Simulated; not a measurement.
# Molecular dynamics of C3H11NTi (part 1 of 3)

C3H11NTi, SMILES [CH3][Ti]([CH3])([CH3])[NH2], computed with UKS BLYP/6-31G*.

The geometry comes from this level: PBE0-D4/def2-TZVP. Figures and captions count atoms from 1; the log counts them from 0 in places.

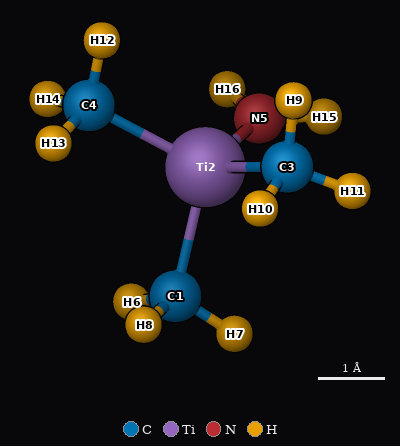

**Figure 1.** The input geometry (ball-and-stick view, seen at a tilt; atoms are numbered from 1 in the order of the input). Sticks mark near contacts.

The input:
```yaml
crystal:
  periodic: [false, false, false]
  atoms:
    - {symbol: C, position_ang: [-0.777732, 0.302075, -1.781846]}
    - {symbol: Ti, position_ang: [-0.055646, 0.135129, 0.153859]}
    - {symbol: C, position_ang: [2.005966, 0.265605, 0.043107]}
    - {symbol: C, position_ang: [-0.629894, -1.728435, 0.844954]}
    - {symbol: N, position_ang: [-0.790634, 1.517274, 1.191371]}
    - {symbol: H, position_ang: [-1.869826, 0.228738, -1.804406]}
    - {symbol: H, position_ang: [-0.488438, 1.259513, -2.227319]}
    - {symbol: H, position_ang: [-0.357358, -0.509771, -2.387772]}
    - {symbol: H, position_ang: [2.452316, -0.038133, 0.996934]}
    - {symbol: H, position_ang: [2.374367, -0.402171, -0.744236]}
    - {symbol: H, position_ang: [2.332604, 1.285569, -0.187635]}
    - {symbol: H, position_ang: [-0.119187, -1.951705, 1.788629]}
    - {symbol: H, position_ang: [-0.355470, -2.492800, 0.108688]}
    - {symbol: H, position_ang: [-1.711452, -1.780536, 1.011184]}
    - {symbol: H, position_ang: [-0.367681, 2.423713, 1.341584]}
    - {symbol: H, position_ang: [-1.664937, 1.463136, 1.697101]}
basis:
  gaussian: {orbitals: "6-31G*"}
magnetization: {spin_polarized: true, initial_magnetization: 0}
hamiltonian: {xc: {name: BLYP}}
md: {timestep: 0.5 fs, n_steps: 30, ensemble: nvt_nose_hoover, temperature: 500, initial_velocities: maxwell_boltzmann, seed: 166}
```

Hardware: 4 threads of Intel Xeon, 15 GiB of memory available, shared host.

Run as:
```bash
dft run in.yaml --threads 4 --pin off --events-out ev --progress --plain --max-ram 11315MiB
```

What the program printed:
```
Functional definition: BLYP
  name "BLYP"
  cite "Becke, Phys. Rev. A 38, 3098 (1988) doi:10.1103/PhysRevA.38.3098"
  cite "Lee, Yang & Parr, Phys. Rev. B 37, 785 (1988) doi:10.1103/PhysRevB.37.785"
  parameter beta = 0.0042
  parameter a = 0.04918
  parameter b = 0.132
  parameter c = 0.2533
  parameter d = 0.349
  exchange = b88_x(beta = beta)
  correlation = lyp_c(a = a, b = b, c = c, d = d)
1583 factors; their error is unknown
mean field evaluation 1: about -27859.8685 eV, gradient 8.5e1 eV
mean field evaluation 2: about -27445.7681 eV, gradient 3.1e2 eV
mean field evaluation 4: about -27837.7069 eV, gradient 1.3e2 eV
mean field evaluation 8: about -27892.4431 eV, gradient 1.7e0 eV
mean field evaluation 16: about -27892.3863 eV, gradient 2.1e-2 eV
mean field -27892.38626950 eV, -1025.0262892658 hartree, gradient 5.0e-5 eV, S^2 0.000000; 0 other end points of the search recorded, 0 dependent functions left out
the calculation of the forces begins
reference -27892.38679779 eV, -1025.0263086799 hartree; 29, 29 occupied and 89, 89 virtual orbitals, 1583 factors
md step     0: t =     0.00 fs  T =   500.0 K  F+E_penalty+E_count = -27892.38626950 eV  E_kin = 0.904820 eV  conserved = -27891.48144951 eV  (37 SCF iters)
these checks for a lower state are left out or cut short: starts, cluster_reference, orbital_swaps, neighbouring_geometries, increment
1583 factors; their error is unknown
mean field -27892.37740214 eV, -1025.0259633963 hartree, gradient 1.5e-5 eV, S^2 0.000000; 0 other end points of the search recorded, 0 dependent functions left out
the calculation of the forces begins
reference -27892.37793096 eV, -1025.0259828300 hartree; 29, 29 occupied and 89, 89 virtual orbitals, 1583 factors
md step     1: t =     0.50 fs  T =   495.1 K  F+E_penalty+E_count = -27892.37740214 eV  E_kin = 0.896017 eV  conserved = -27891.48138557 eV  (35 SCF iters)
[... from here on the SCF iterations and repeated set-up lines of each step are left out, up to the last step ...]
md step     2: t =     1.00 fs  T =   468.3 K  F+E_penalty+E_count = -27892.32793097 eV  E_kin = 0.847466 eV  conserved = -27891.48046569 eV  (36 SCF iters)
md step     3: t =     1.50 fs  T =   427.3 K  F+E_penalty+E_count = -27892.25224275 eV  E_kin = 0.773184 eV  conserved = -27891.47906291 eV  (36 SCF iters)
md step     4: t =     2.00 fs  T =   383.7 K  F+E_penalty+E_count = -27892.17211089 eV  E_kin = 0.694367 eV  conserved = -27891.47775632 eV  (35 SCF iters)
md step     5: t =     2.50 fs  T =   348.6 K  F+E_penalty+E_count = -27892.10788400 eV  E_kin = 0.630879 eV  conserved = -27891.47703286 eV  (36 SCF iters)
md step     6: t =     3.00 fs  T =   328.3 K  F+E_penalty+E_count = -27892.07105072 eV  E_kin = 0.594064 eV  conserved = -27891.47703789 eV  (35 SCF iters)
md step     7: t =     3.50 fs  T =   322.9 K  F+E_penalty+E_count = -27892.06184375 eV  E_kin = 0.584357 eV  conserved = -27891.47756958 eV  (36 SCF iters)
md step     8: t =     4.00 fs  T =   328.2 K  F+E_penalty+E_count = -27892.07204861 eV  E_kin = 0.593878 eV  conserved = -27891.47829599 eV  (36 SCF iters)
md step     9: t =     4.50 fs  T =   337.7 K  F+E_penalty+E_count = -27892.08997639 eV  E_kin = 0.611186 eV  conserved = -27891.47897023 eV  (36 SCF iters)
md step    10: t =     5.00 fs  T =   345.5 K  F+E_penalty+E_count = -27892.10443072 eV  E_kin = 0.625189 eV  conserved = -27891.47948673 eV  (36 SCF iters)
md step    11: t =     5.50 fs  T =   346.6 K  F+E_penalty+E_count = -27892.10669427 eV  E_kin = 0.627210 eV  conserved = -27891.47980592 eV  (36 SCF iters)
md step    12: t =     6.00 fs  T =   338.2 K  F+E_penalty+E_count = -27892.09146508 eV  E_kin = 0.612002 eV  conserved = -27891.47986934 eV  (36 SCF iters)
md step    13: t =     6.50 fs  T =   319.8 K  F+E_penalty+E_count = -27892.05789591 eV  E_kin = 0.578806 eV  conserved = -27891.47958778 eV  (37 SCF iters)
md step    14: t =     7.00 fs  T =   294.3 K  F+E_penalty+E_count = -27892.01086559 eV  E_kin = 0.532541 eV  conserved = -27891.47891774 eV  (36 SCF iters)
md step    15: t =     7.50 fs  T =   267.5 K  F+E_penalty+E_count = -27891.96138361 eV  E_kin = 0.484105 eV  conserved = -27891.47796867 eV  (36 SCF iters)
md step    16: t =     8.00 fs  T =   247.8 K  F+E_penalty+E_count = -27891.92460587 eV  E_kin = 0.448345 eV  conserved = -27891.47705143 eV  (37 SCF iters)
md step    17: t =     8.50 fs  T =   242.7 K  F+E_penalty+E_count = -27891.91489135 eV  E_kin = 0.439206 eV  conserved = -27891.47658299 eV  (36 SCF iters)
md step    18: t =     9.00 fs  T =   256.2 K  F+E_penalty+E_count = -27891.93942772 eV  E_kin = 0.463578 eV  conserved = -27891.47686702 eV  (36 SCF iters)
md step    19: t =     9.50 fs  T =   285.7 K  F+E_penalty+E_count = -27891.99372038 eV  E_kin = 0.516993 eV  conserved = -27891.47788756 eV  (36 SCF iters)
md step    20: t =    10.00 fs  T =   322.7 K  F+E_penalty+E_count = -27892.06194112 eV  E_kin = 0.583992 eV  conserved = -27891.47928107 eV  (38 SCF iters)
md step    21: t =    10.50 fs  T =   355.6 K  F+E_penalty+E_count = -27892.12250724 eV  E_kin = 0.643527 eV  conserved = -27891.48051476 eV  (37 SCF iters)
md step    22: t =    11.00 fs  T =   374.0 K  F+E_penalty+E_count = -27892.15625673 eV  E_kin = 0.676883 eV  conserved = -27891.48113598 eV  (36 SCF iters)
md step    23: t =    11.50 fs  T =   372.7 K  F+E_penalty+E_count = -27892.15347306 eV  E_kin = 0.674536 eV  conserved = -27891.48094072 eV  (36 SCF iters)
md step    24: t =    12.00 fs  T =   353.3 K  F+E_penalty+E_count = -27892.11709137 eV  E_kin = 0.639313 eV  conserved = -27891.48002597 eV  (36 SCF iters)
md step    25: t =    12.50 fs  T =   323.2 K  F+E_penalty+E_count = -27892.06119225 eV  E_kin = 0.584921 eV  conserved = -27891.47875502 eV  (36 SCF iters)
md step    26: t =    13.00 fs  T =   293.1 K  F+E_penalty+E_count = -27892.00534949 eV  E_kin = 0.530423 eV  conserved = -27891.47763560 eV  (36 SCF iters)
md step    27: t =    13.50 fs  T =   272.2 K  F+E_penalty+E_count = -27891.96681692 eV  E_kin = 0.492642 eV  conserved = -27891.47710057 eV  (36 SCF iters)
md step    28: t =    14.00 fs  T =   265.1 K  F+E_penalty+E_count = -27891.95392906 eV  E_kin = 0.479789 eV  conserved = -27891.47728361 eV  (36 SCF iters)
md step    29: t =    14.50 fs  T =   270.4 K  F+E_penalty+E_count = -27891.96398200 eV  E_kin = 0.489377 eV  conserved = -27891.47797710 eV  (36 SCF iters)
these checks for a lower state are left out or cut short: starts, cluster_reference, orbital_swaps, neighbouring_geometries, increment
1583 factors; their error is unknown
mean field evaluation 256: about -27891.9862 eV, gradient 9.8e-4 eV
mean field -27891.98622513 eV, -1025.0115879062 hartree, gradient 2.6e-5 eV, S^2 0.000000; 0 other end points of the search recorded, 0 dependent functions left out
the calculation of the forces begins
reference -27891.98675532 eV, -1025.0116073902 hartree; 29, 29 occupied and 89, 89 virtual orbitals, 1583 factors
1583 factors; their error is unknown
mean field -27891.98622513 eV, -1025.0115879062 hartree, gradient 2.8e-5 eV, S^2 0.000000; 1 other end points of the search recorded, 0 dependent functions left out
the calculation of the forces begins
reference -27891.98675532 eV, -1025.0116073902 hartree; 29, 29 occupied and 89, 89 virtual orbitals, 1583 factors
md step    30: t =    15.00 fs  T =   282.4 K  F+E_penalty+E_count = -27891.98622513 eV  E_kin = 0.511036 eV  conserved = -27891.47880808 eV  (39 SCF iters)
```

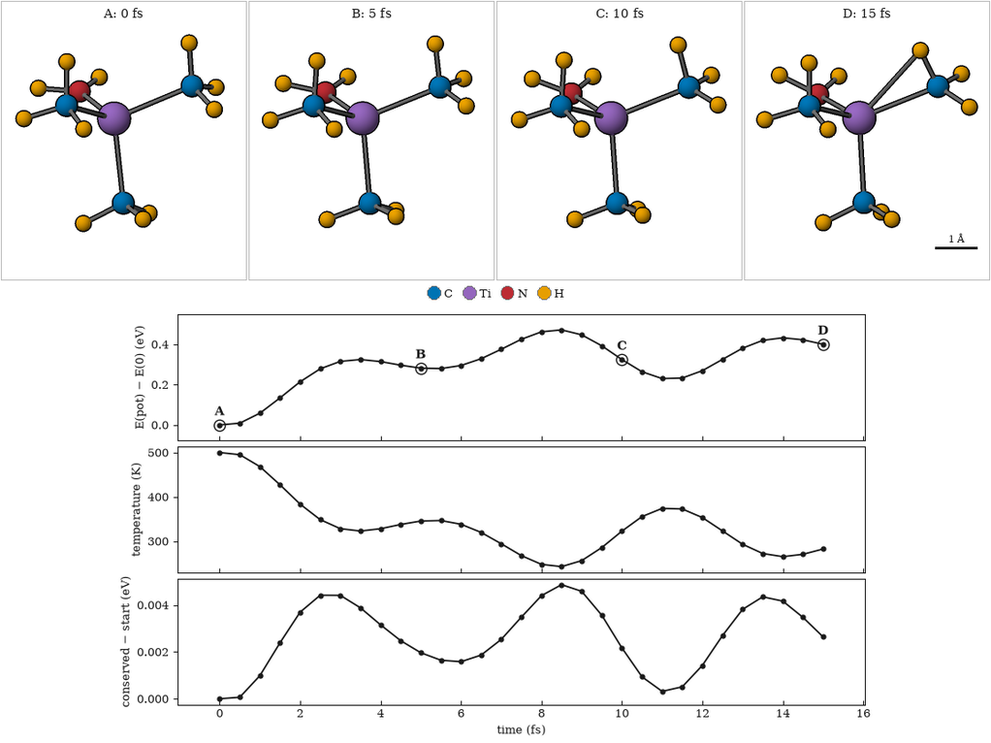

**Figure 2.** Frames of the molecular dynamics (ball-and-stick, seen at a tilt) above the curves, on which the letters mark them. The trajectory kept here has 31 frames over 15 fs. The temperature starts at 500 K, ranges from 243 to 500 K and averages 299 K over the second half. The potential energy ends 0.400 eV above its first value. The conserved quantity stays within 0.0049 eV. After an unweighted best fit of the last frame on the first, the root-mean-square displacement is 0.21 Å, and H9 has moved furthest (0.40 Å).

```
Total energy: -27891.98675532 eV, -1025.0116073902 hartree
Atom 0 at    -0.826171     0.275193    -1.740914 Å, force     0.475826     0.149377    -1.302016 eV/Å
Atom 1 at    -0.010972     0.159581     0.149029 Å, force    -1.177893     0.468295     0.516433 eV/Å
Atom 2 at     2.075059     0.169147    -0.002571 Å, force     0.163579     1.279760    -0.725777 eV/Å
Atom 3 at    -0.641858    -1.734115     0.832562 Å, force    -1.212392     0.027654    -0.873588 eV/Å
Atom 4 at    -0.947311     1.577924     1.178727 Å, force     0.855167    -0.005915     0.602475 eV/Å
Atom 5 at    -1.893828    -0.024509    -1.763278 Å, force     0.104610     0.132260     0.072918 eV/Å
Atom 6 at    -0.750329     1.379527    -2.073001 Å, force     0.001891    -1.406589     0.094937 eV/Å
Atom 7 at    -0.253298    -0.455515    -2.445611 Å, force    -0.626734     1.200651     0.782382 eV/Å
Atom 8 at     2.168053    -0.371482     0.938860 Å, force     0.597218    -0.372300     0.621868 eV/Å
Atom 9 at     2.646077    -0.317013    -0.817787 Å, force    -0.351933    -0.293055     0.162031 eV/Å
Atom 10 at     2.539401     1.195434     0.078598 Å, force    -0.358623    -0.550014     0.306502 eV/Å
Atom 11 at    -0.156825    -1.928194     1.770466 Å, force     0.618477    -0.331151     0.961249 eV/Å
Atom 12 at    -0.335357    -2.502582     0.085627 Å, force    -0.000916     0.126247     0.205198 eV/Å
Atom 13 at    -1.760502    -1.857196     1.009609 Å, force     0.896384     0.284267    -0.273670 eV/Å
Atom 14 at    -0.454986     2.474913     1.411663 Å, force    -0.234682    -0.511277    -0.396970 eV/Å
Atom 15 at    -1.571308     1.425562     2.006904 Å, force     0.250021    -0.198211    -0.753972 eV/Å
Dipole moment:     0.074837     0.122455     0.275767 e Å
```

Trajectory as extended XYZ (Å, eV, eV/Å), 31 frames, from step=0 to step=30:
```
16
Properties=species:S:1:pos:R:3:forces:R:3 step=0 time_fs=0.0 energy=-27892.38627 temperature=500.0
C    -0.7777    0.3021   -1.7818   -0.0278   0.0413   0.0187
Ti   -0.0556    0.1351    0.1539    0.1138  -0.1316   0.0189
C     2.0060    0.2656    0.0431   -0.0259   0.0239  -0.0009
C    -0.6299   -1.7284    0.8450   -0.0187   0.0301  -0.0020
N    -0.7906    1.5173    1.1914    0.0691  -0.1459  -0.1383
H    -1.8698    0.2287   -1.8044   -0.3532  -0.0215  -0.0466
H    -0.4884    1.2595   -2.2273    0.0779   0.2994  -0.1773
H    -0.3574   -0.5098   -2.3878    0.1313  -0.2620  -0.2094
H     2.4523   -0.0381    0.9969    0.1578  -0.1035   0.3037
H     2.3744   -0.4022   -0.7442    0.1361  -0.2099  -0.2530
H     2.3326    1.2856   -0.1876    0.1326   0.3273  -0.0726
H    -0.1192   -1.9517    1.7886    0.1647  -0.0883   0.3041
H    -0.3555   -2.4928    0.1087    0.0811  -0.2601  -0.2285
H    -1.7115   -1.7805    1.0112   -0.3518  -0.0428   0.0651
H    -0.3677    2.4237    1.3416    0.2650   0.5744   0.0972
H    -1.6649    1.4631    1.6971   -0.5520  -0.0309   0.3209
16
Properties=species:S:1:pos:R:3:forces:R:3 step=1 time_fs=0.5 energy=-27892.37740 temperature=495.1
C    -0.7817    0.3006   -1.7806    0.5493   0.1080  -0.2796
Ti   -0.0536    0.1358    0.1534    0.0058  -0.0921   0.0544
C     2.0057    0.2618    0.0403   -0.0192   0.2570  -0.1555
C    -0.6300   -1.7297    0.8461   -0.5604   0.1906  -0.5472
N    -0.7966    1.5197    1.1911   -0.0036   0.0527   0.0120
H    -1.8673    0.2221   -1.7887   -0.5292  -0.0491  -0.1276
H    -0.4849    1.2732   -2.2214   -0.0789  -0.0737  -0.0246
H    -0.3366   -0.5142   -2.3915   -0.1172   0.0705   0.0256
H     2.4468   -0.0433    0.9856    0.2436  -0.2185   0.6263
H     2.3876   -0.4071   -0.7373    0.1365  -0.1753  -0.3476
H     2.3430    1.2886   -0.1656    0.0751   0.1792  -0.1342
H    -0.1214   -1.9433    1.7712    0.4296  -0.2265   0.8735
H    -0.3485   -2.4892    0.1060    0.0303  -0.2439  -0.2082
H    -1.7230   -1.7769    1.0099    0.0000  -0.0571   0.0147
H    -0.3619    2.4302    1.3420    0.0581   0.2431   0.0704
H    -1.6703    1.4575    1.7132   -0.2198   0.0351   0.1476
16
Properties=species:S:1:pos:R:3:forces:R:3 step=2 time_fs=1.0 energy=-27892.32793 temperature=468.3
C    -0.7856    0.2992   -1.7793    1.0709   0.1764  -0.5414
Ti   -0.0516    0.1365    0.1529   -0.1007  -0.0527   0.0891
C     2.0055    0.2580    0.0375    0.0244   0.4827  -0.3010
C    -0.6303   -1.7310    0.8471   -1.0704   0.3266  -1.0926
N    -0.8025    1.5221    1.1908   -0.0792   0.2502   0.1788
H    -1.8660    0.2154   -1.7733   -0.6621  -0.0735  -0.2018
H    -0.4816    1.2867   -2.2155   -0.2271  -0.4178   0.1076
H    -0.3161   -0.5185   -2.3952   -0.3610   0.3688   0.2386
H     2.4419   -0.0490    0.9757    0.3098  -0.3224   0.9071
H     2.4011   -0.4125   -0.7312    0.1263  -0.1206  -0.4126
H     2.3535    1.2920   -0.1439    0.0092   0.0069  -0.1927
H    -0.1226   -1.9354    1.7559    0.6874  -0.3536   1.4162
H    -0.3415   -2.4862    0.1028   -0.0259  -0.2110  -0.1688
H    -1.7345   -1.7735    1.0086    0.3318  -0.0748  -0.0282
H    -0.3560    2.4373    1.3425   -0.1533  -0.0901   0.0437
H    -1.6763    1.4519    1.7296    0.1199   0.1049  -0.0420
16
Properties=species:S:1:pos:R:3:forces:R:3 step=3 time_fs=1.5 energy=-27892.25224 temperature=427.3
C    -0.7893    0.2978   -1.7782    1.4961   0.2407  -0.7469
Ti   -0.0495    0.1372    0.1525   -0.2055  -0.0139   0.1247
C     2.0052    0.2544    0.0346    0.1141   0.6751  -0.4061
C    -0.6308   -1.7322    0.8480   -1.4855   0.4258  -1.5579
N    -0.8085    1.5246    1.1905   -0.1409   0.4169   0.3363
H    -1.8664    0.2085   -1.7584   -0.7326  -0.0924  -0.2687
H    -0.4788    1.2991   -2.2093   -0.3592  -0.7115   0.2122
H    -0.2964   -0.5220   -2.3983   -0.5856   0.6152   0.4164
H     2.4377   -0.0555    0.9680    0.3434  -0.4043   1.1142
H     2.4150   -0.4181   -0.7261    0.1040  -0.0466  -0.4462
H     2.3641    1.2954   -0.1226   -0.0598  -0.1732  -0.2501
H    -0.1222   -1.9283    1.7440    0.8944  -0.4522   1.8520
H    -0.3346   -2.4837    0.0992   -0.0846  -0.1666  -0.1142
H    -1.7452   -1.7702    1.0073    0.6208  -0.0959  -0.0605
H    -0.3504    2.4442    1.3431   -0.3496  -0.3902   0.0214
H    -1.6819    1.4465    1.7459    0.4306   0.1730  -0.2266
```

Run time: the run behind this (16 atoms in its input) took 50 s of wall time on 4 threads of Intel Xeon 6975P-C. The machine was shared with other jobs. The program was a development build.
